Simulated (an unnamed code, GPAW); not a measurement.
# Accuracy in the optics of RbS3I (model structure)

How far do the settings move the optical read-outs of RbS3I (model structure)? The cell was made here by substitution or stacking, whether or not such a phase is known. It was built so: All K replaced by Rb and O replaced by S in the R3m structure of KIO3. The cell is first relaxed with the unnamed code.

Method: DFT, PBE, plane-wave PAW (GPAW data sets), scalar-relativistic, RPA, optical limit, in GPAW 26.7.0.

### 1. The structure

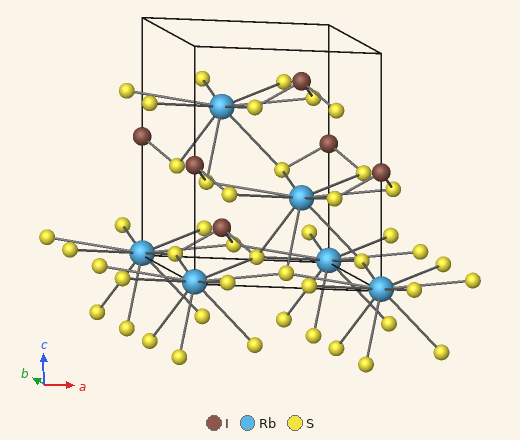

Start, viewed slightly off an axis; iodine brown, rubidium blue, sulfur yellow. This picture shows the conventional cell, with its axes. Some periodic images of atoms are drawn too.

### 2. Relaxation

Spectra hang on bond lengths, so the cell is first brought to its minimum.

This step: DFT, PBE, plane-wave PAW, default files, scalar-relativistic, relaxation (unnamed code).

Input file input.yaml:

```yaml
crystal:
  lattice:
    - [3.8777219995, 2.2388038403, 3.23131267]
    - [-3.8777219995, 2.2388038403, 3.23131267]
    - [0.0, -4.4776076805, 3.23131267]
  atoms:
    - { symbol: I, position: [0.5, 0.5, 0.5] }
    - { symbol: Rb, position: [0.0093, 0.0093, 0.0093] }
    - { symbol: S, position: [0.1072, 0.5442, 0.5442] }
    - { symbol: S, position: [0.5442, 0.5442, 0.1072] }
    - { symbol: S, position: [0.5442, 0.1072, 0.5442] }
kpoints:
  mp_grid: { grid: [4, 4, 4] }
scf:
  occupations: { method: fermi_dirac, width: 0.05 }
hamiltonian:
  xc: pbe
output:
  forces: true
  stress: true
relax:
  f_tol: 0.02
  max_steps: 50
  cell: {}
```

Command:

```
dft run input.yaml --threads 1 --pin off --max-ram 4096MiB --backend cpu --events-out ev --progress --plain --runs-dir out
```

Numbers of over 12 decimals in the logs are rounded to 6 here.

The log of the run:

```text
Engine: dft, aarch64-unknown-linux-gnu
Pseudopotentials: kind: paw
Pseudopotential: I, paw, valence charge 17, recommended cutoff 420 eV (normal), I.paw
Pseudopotential: Rb, paw, valence charge 9, recommended cutoff 420 eV (normal), Rb.paw
Pseudopotential: S, paw, valence charge 6, recommended cutoff 420 eV (normal), S.paw
Functional definition: PBE
  parameter kappa = 0.804
[...]
cell:  # Å, volume = 171.2034 Å³
    - [3.620273, 2.090166, 3.770849]
    - [-3.620273, 2.090166, 3.770849]
    - [2.2002878725982963e-17, -4.180331, 3.770849]
  atoms:
    - { symbol: I, position: [0.482853, 0.482853, 0.482853] }
    - { symbol: Rb, position: [0.00356954, 0.00356954, 0.00356954] }
    - { symbol: S, position: [0.058938, 0.579770, 0.579770] }
    - { symbol: S, position: [0.579770, 0.579770, 0.058938] }
    - { symbol: S, position: [0.579770, 0.058938, 0.579770] }
[key lines of the parts left out:]
SCF converged after 6 iterations
Free energy (F): -13486.332562 eV
Fermi energy:    3.443746 eV
P = ⅓ Tr σ = -0.0034 GPa (-0.034 kbar)
```

Elapsed: 66 s, on 1 thread of Arm Neoverse V1, shared host; peak memory 0.37 GiB.

The steps of the relaxation:

| step | energy less that of the first step (eV) | largest force component (eV/Å) | pressure (GPa) | volume (Å³) |
| --- | --- | --- | --- | --- |
| 1 | 0.0000 | 2.6475 | 5.63 | 168.32 |
| 2 | -0.6368 | 0.0695 | -0.25 | 172.34 |
| 3 | -0.6869 | 0.0466 | -0.19 | 170.53 |
| 4 | -0.7682 | 0.1337 | 0.38 | 164.35 |
| 5 | -0.7850 | 0.1642 | 0.62 | 163.31 |
| 6 | -0.7950 | 0.0255 | 0.13 | 167.22 |
| 7 | -0.7960 | 0.0170 | 0.00 | 168.94 |
| 8* | -0.7989 | 0.0170 | 0.04 | 168.94 |
| 9 | -0.7997 | 0.0137 | -0.03 | 170.78 |
| 10 | -0.7998 | 0.0109 | 0.00 | 171.20 |
| 11* | -0.7999 | 0.0109 | 0.00 | 171.20 |

Relaxation steps marked * repeat the geometry before them on a plane-wave basis chosen anew for their cell, so energy and pressure can jump there.

The run keeps the 6 symmetry operations that it works with, so distortions that break them were not tested.

| cell as run | before | after | change |
| --- | --- | --- | --- |
| a (Å) | 5.522 | 5.630 | +2.0 % |
| b (Å) | 5.522 | 5.630 | +2.0 % |
| c (Å) | 5.522 | 5.630 | +2.0 % |
| α (°) | 89.22 | 80.04 | -10.3 % |
| β (°) | 89.22 | 80.04 | -10.3 % |
| γ (°) | 89.22 | 80.04 | -10.3 % |
| volume (Å³/atom) | 33.66 | 34.24 | +1.7 % |

The atoms that moved most (Å, as changes of fractional coordinates times the final cell):

| atom | dx | dy | dz | length |
| --- | --- | --- | --- | --- |
| S3 | -0.303 | -0.175 | 0.086 | 0.361 |
| S5 | 0.303 | -0.175 | 0.086 | 0.361 |
| S4 | 0.000 | 0.350 | 0.086 | 0.361 |
| I1 | 0.000 | 0.000 | -0.194 | 0.194 |
| Rb2 | 0.000 | 0.000 | -0.065 | 0.065 |

The relaxed structure:

```xyz
5
Lattice="3.6203 2.0902 3.7708 -3.6203 2.0902 3.7708 0.0000 -4.1803 3.7708" Properties=species:S:1:pos:R:3 pbc="T T T"
I     0.0000    0.0000    5.4623
Rb    0.0000    0.0000    0.0404
S    -1.8856   -1.0886    4.5947
S     0.0000    2.1773    4.5947
S     1.8856   -1.0886    4.5947
```

The relaxation ends with a largest force component of 0.011 eV/Å and a pressure of 0.00 GPa.

### 3. Ground state

The self-consistent density comes first; it also tells whether there is a gap, which decides the occupations and the need for a Drude term.

This step: DFT, PBE, plane-wave PAW (GPAW data sets), scalar-relativistic, ground state (GPAW 26.7.0).

Input file gs.py:

```python
from ase import Atoms
from ase.dft.bandgap import bandgap
from gpaw import GPAW, PW, FermiDirac

atoms = Atoms(['I', 'Rb', 'S', 'S', 'S'],
              cell=[[3.620273025166, 2.090165605620, 3.770849145800],
                    [-3.620273025166, 2.090165605620, 3.770849145800],
                    [0.000000000000, -4.180331211239, 3.770849145800]],
              scaled_positions=[[0.482853430900, 0.482853430900, 0.482853430900],
                                [0.003569541100, 0.003569541100, 0.003569541100],
                                [0.058937578800, 0.579769724600, 0.579769724600],
                                [0.579769724600, 0.579769724600, 0.058937578800],
                                [0.579769724600, 0.058937578800, 0.579769724600]],
              pbc=[True, True, True])
atoms.calc = GPAW(mode=PW(500), xc='PBE', kpts={'size': (4, 4, 4), 'gamma': True},
                  occupations=FermiDirac(0.05), maxiter=150, txt='gs.txt')
print('energy (eV)', atoms.get_potential_energy())
print('Fermi level (eV)', atoms.calc.get_fermi_level())
print('valence electrons', atoms.calc.get_number_of_electrons())
print('gap (eV)', bandgap(atoms.calc, output=None)[0])
print('direct gap (eV)', bandgap(atoms.calc, direct=True, output=None)[0])
atoms.calc.write('gs.gpw')
```

Command:

```
OMP_NUM_THREADS=1 python gs.py
```

The log of the run:

```text
__  _  _
 | _ |_)|_||  |
 |__||  | ||/\| - 26.7.0

Versions:
  Python: 3.12.14
  ASE:    3.29.0
  Numpy:  2.5.5
  Scipy:  1.18.1
  Libxc:  7.0.0

Input parameters:
  mode=PW(ecut=500.0),
  kpts=MonkhorstPack(size=(4, 4, 4), gamma=True),
  maxiter=150,
  occupations=Occupations(name='fermi-dirac', width=0.05, fixmagmom=False),
  xc=XC(name='PBE')

Diagonalizing LCAO Hamiltonian
Converting LCAO to pw mode

            IS
[...]
|          9 |        -3.333 |     2.000 |
|         10 |        -3.157 |     2.000 |
[...]
|         19 |         4.982 |     0.000 |
|         20 |         5.821 |     0.000 |

Gap: 0.405 eV
Transition (v -> c):
  (s=0, k=12, n=16, [0.50, 0.50, 0.50]) -> (s=0, k=12, n=17, [0.50, 0.50, 0.50])
No difference between direct/indirect transitions

--- standard output ---
energy (eV) -14.402244
Fermi level (eV) 2.203169
valence electrons 34.0
gap (eV) 0.405414
direct gap (eV) 0.405414
[key lines of the parts left out:]
Converged in 9 steps
Free energy:     -14.402437
dipole moment: (0.000000, -0.000000, -63.626657)  # |e|*Ang
```

Read-outs, printed or worked out from the files:

```
energy                 : -14.40 eV
Fermi energy           : 2.203 eV
gap on the k-mesh      : 0.4054 eV
direct gap on the mesh : 0.4054 eV
electrons              : 34
```

There is a gap, 0.41 eV on this mesh (points off the mesh can give less), so no carriers' term is needed.

### 4. Bands for the response

The response needs many more empty bands than the density does.

This step: DFT, PBE, plane-wave PAW (GPAW data sets), scalar-relativistic, bands at fixed density (GPAW 26.7.0).

Input file nscf.py:

```python
from ase.dft.bandgap import bandgap
from gpaw import GPAW, FermiDirac

calc = GPAW('gs.gpw').fixed_density(kpts={'size': (6, 6, 6), 'gamma': True}, nbands=78, convergence={'bands': 72},
                                    occupations=FermiDirac(0.001), txt='nscf.txt')
print('gap (eV)', bandgap(calc, output=None)[0])
print('direct gap (eV)', bandgap(calc, direct=True, output=None)[0])
print('top band over the Fermi level (eV)', min(calc.get_eigenvalues(kpt=k)[71] for k in range(len(calc.get_ibz_k_points()))) - calc.get_fermi_level())
calc.write('full.gpw', mode='all')
```

Command:

```
OMP_NUM_THREADS=1 python nscf.py
```

The log of the run:

```text
Diagonalizing LCAO Hamiltonian
Converting LCAO to pw mode
convergence criteria:
- Maximum integral of absolute [eigenst]ate change: 4e-08 eV^2 / valence electron
maximum number of iterations: 150

SCF iterations
|iter     |      energy | eigst |  dens |
|iter:   1||             | +3.68 |       |
|iter:   2||             | +2.43 |       |
|iter:   3||             | +1.44 |       |
[...]
|iter:  18||             | -7.14 |       |
|iter:  19||             | -7.39 |       |
|iter:  20||             | -7.72c|       |
SCF steps: 20
  __  _  _
 | _ |_)|_||  |
 |__||  | ||/\| - 26.7.0

Versions:
  Python: 3.12.14
  ASE:    3.29.0
  Numpy:  2.5.5
  Scipy:  1.18.1
  Libxc:  7.0.0

Input parameters:
  mode=PW(ecut=500.0),
  convergence={'bands': 72},
  gpts=array([30, 30, 30]),
  kpts=MonkhorstPack(size=(6, 6, 6), gamma=True),
  maxiter=150,
  nbands=78,
  occupations=Occupations(name='fermi-dirac', width=0.001, fixmagmom=False),
  parallel={},
  xc=XC(name='PBE')

--- standard output ---
gap (eV) 0.405414
direct gap (eV) 0.405414
top band over the Fermi level (eV) 23.170338
```

### 5. Dielectric function, RPA

Transitions between filled and empty bands, summed over the zone, give the optical response, so mesh, band count and broadening shape it.

The induced potential is part of this response.

This step: DFT, PBE, plane-wave PAW (GPAW data sets), scalar-relativistic, RPA, optical limit (GPAW 26.7.0).

Input file df.py:

```python
from gpaw.response.df import DielectricFunction

df = DielectricFunction('full.gpw', frequencies={'type': 'nonlinear', 'domega0': 0.03, 'omega2': 8},
                        ecut=60,
                        eta=0.15,
                        nbands=72,
                        txt='df.txt')
for direction in ['x', 'z']:
    df.get_dielectric_function(xc='RPA', direction=direction, filename=f'df_{direction}.csv')
```

Command:

```
OMP_NUM_THREADS=1 python df.py
```

The log of the run:

```text
Using integrator: PointIntegrator
NonLinearFrequencyDescriptor(from 0.000 to 50.231 eV, 466 points)
Nonperiodic BCs:  [False False False]
Using integrator: PointIntegrator
NonLinearFrequencyDescriptor(from 0.000 to 50.231 eV, 466 points)
Nonperiodic BCs:  [False False False]

Calculating chi0 body with:
    Ground state adapter containing:
    Number of spins: 1
    Number of kpoints: 216
    Number of irreducible kpoints: 32
    Number of completely occupied states: 17
    Number of partially occupied states: 17

    Linear response parametrization:
    q_c: [0.0, 0.0, 0.0]
[...]
Calculating chi0 optical extensions with:
    Ground state adapter containing:
    Number of spins: 1
    Number of kpoints: 216
    Number of irreducible kpoints: 32
    Number of completely occupied states: 17
    Number of partially occupied states: 17

    Linear response parametrization:
    Number of frequency points: 466
    Planewave cutoff: 60.0
    Number of bands: 72
    Number of planewaves: 191
    Broadening (eta): 0.15
Integrating chi0 head and wings.

Symmetries of q_c:
    Direct symmetries (Uq -> q): 6
    Indirect symmetries (TUq -> q): 6
In total 12 allowed symmetries.

32 groups of equivalent kpoints. 85.185185% reduction.

Integral kind: spectral function wings
```

Numbers from this step:

| Property | Result |
| --- | --- |
| electronic dielectric constant ε∞, mean over x, y and z (by symmetry where fewer were run) | 6.938 |

Sum at mesh points, not converged in k; values under the direct gap are tails of Lorentzian lines. Im ε against photon energy; read off at these points:

| photon energy (eV) | E ∥ x | E ∥ z |
| --- | --- | --- |
| 0.0 | 0 | 0 |
| 1.0 | 2.20 | 0.723 |
| 2.0 | 6.01 | 2.21 |
| 2.4 | 6.56 | 2.87 |
| 2.5 | 6.48 | 2.89 |
| 3.0 | 5.14 | 2.16 |
| 4.0 | 2.04 | 0.722 |
| 5.0 | 1.59 | 0.528 |
| 6.0 | 1.98 | 1.86 |
| 7.0 | 4.11 | 2.61 |
| 7.4 | 3.97 | 3.26 |
| 8.0 | 3.06 | 2.27 |
| 9.0 | 2.79 | 1.36 |
| 10.0 | 2.11 | 1.89 |
| 11.0 | 1.56 | 1.88 |
| 12.0 | 1.03 | 1.35 |
| 13.0 | 0.927 | 1.29 |
| 14.0 | 0.872 | 1.24 |
| 15.0 | 0.820 | 1.26 |
| 16.0 | 0.771 | 1.06 |
| 17.0 | 0.740 | 0.813 |
| 18.0 | 0.623 | 0.687 |
| 19.0 | 0.543 | 0.672 |
| 20.0 | 0.582 | 0.709 |
| 21.0 | 0.484 | 0.604 |

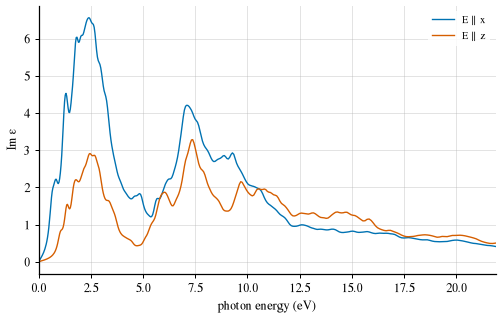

Im ε, plotted against photon energy.

### 6. ALDA kernel

ALDA on top of RPA lets exchange and correlation respond too.

This step: DFT, PBE, plane-wave PAW (GPAW data sets), scalar-relativistic, linear-response TDDFT with the ALDA kernel, optical limit (GPAW 26.7.0).

Changes to df.py since step 5:

```diff
@@ -8,2 +8,2 @@
 for direction in ['x', 'z']:
-    df.get_dielectric_function(xc='RPA', direction=direction, filename=f'df_{direction}.csv')
+    df.get_dielectric_function(xc='ALDA', direction=direction, filename=f'df_{direction}.csv')
```

Command:

```
OMP_NUM_THREADS=1 python df.py
```

The log of the run:

```text
Using integrator: PointIntegrator
NonLinearFrequencyDescriptor(from 0.000 to 50.231 eV, 466 points)
Nonperiodic BCs:  [False False False]
Using integrator: PointIntegrator
NonLinearFrequencyDescriptor(from 0.000 to 50.231 eV, 466 points)
Nonperiodic BCs:  [False False False]

Calculating chi0 body with:
    Ground state adapter containing:
    Number of spins: 1
    Number of kpoints: 216
    Number of irreducible kpoints: 32
    Number of completely occupied states: 17
    Number of partially occupied states: 17

    Linear response parametrization:
    q_c: [0.0, 0.0, 0.0]
[...]
Calculating chi0 optical extensions with:
    Ground state adapter containing:
    Number of spins: 1
    Number of kpoints: 216
    Number of irreducible kpoints: 32
    Number of completely occupied states: 17
    Number of partially occupied states: 17

    Linear response parametrization:
    Number of frequency points: 466
    Planewave cutoff: 60.0
    Number of bands: 72
    Number of planewaves: 191
    Broadening (eta): 0.15
Integrating chi0 head and wings.

Symmetries of q_c:
    Direct symmetries (Uq -> q): 6
    Indirect symmetries (TUq -> q): 6
In total 12 allowed symmetries.

32 groups of equivalent kpoints. 85.185185% reduction.

Integral kind: spectral function wings
```

Numbers from this step:

```
electronic dielectric constant ε∞, mean over x, y and z (by symmetry where fewer were run) : 7.290
```

The Im ε, E ∥ x has structure finer than the step of the table below, so its rows give means over 2 eV, whole bins alone (the curve runs from 0 to 21.9 eV). Peaks (eV: height): base run 2.4: 6.56, 7.1: 4.21; ALDA kernel 2.4: 6.99, 7.0: 4.91.

The runs together, line E ∥ x. The Im ε, E ∥ x by photon energy; means over each step:

| photon energy (eV) | base run | ALDA kernel |
| --- | --- | --- |
| 2 | 5.31 | 5.60 |
| 4 | 2.58 | 2.71 |
| 6 | 2.11 | 2.63 |
| 8 | 3.30 | 3.58 |
| 10 | 2.25 | 2.08 |
| 12 | 1.14 | 1.12 |
| 14 | 0.848 | 0.917 |
| 16 | 0.781 | 0.836 |
| 18 | 0.623 | 0.641 |
| 20 | 0.544 | 0.573 |

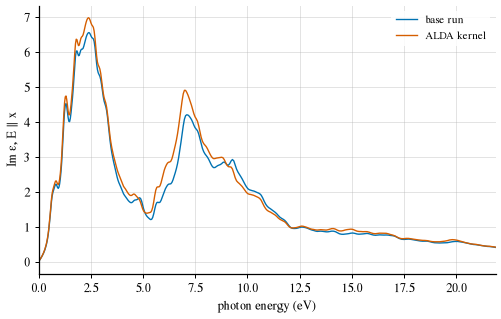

Im ε, E ∥ x against photon energy.

ε∞ goes from 6.94 to 7.29.

### 7. What came out

- electronic dielectric constant ε∞, mean over x, y and z (by symmetry where fewer were run) (RPA): 6.94

ε∞ moves in “ALDA kernel” (+5 %). On the mesh the gap is 0.41 eV and the least direct gap 0.41 eV. In the base spectrum excitons and phonon-assisted transitions are missing; PBE gaps are as a rule too small, which pulls the onset down and ε∞ up. Spin-orbit coupling is left out although heavy atoms are present. In the base run the sum runs over mesh points 0.19 Å⁻¹ apart with no interpolation, so peaks are partly noise of the mesh; over so small a direct gap single mesh points weigh heavily, so ε∞, n and their changes from run to run can be far off.

[Machine, clock and banner lines and Python warnings are left out of the logs.]

[Logs are printed without paths, hosts, clocks, repeated set-up lines and the standing remarks that a program may print on its own settings, such as how far it seeks lower states.]

[Hosts, paths, dates, database ids (printed as entryN), source tags and the programs' standing remarks are cut or masked in the printed files.]
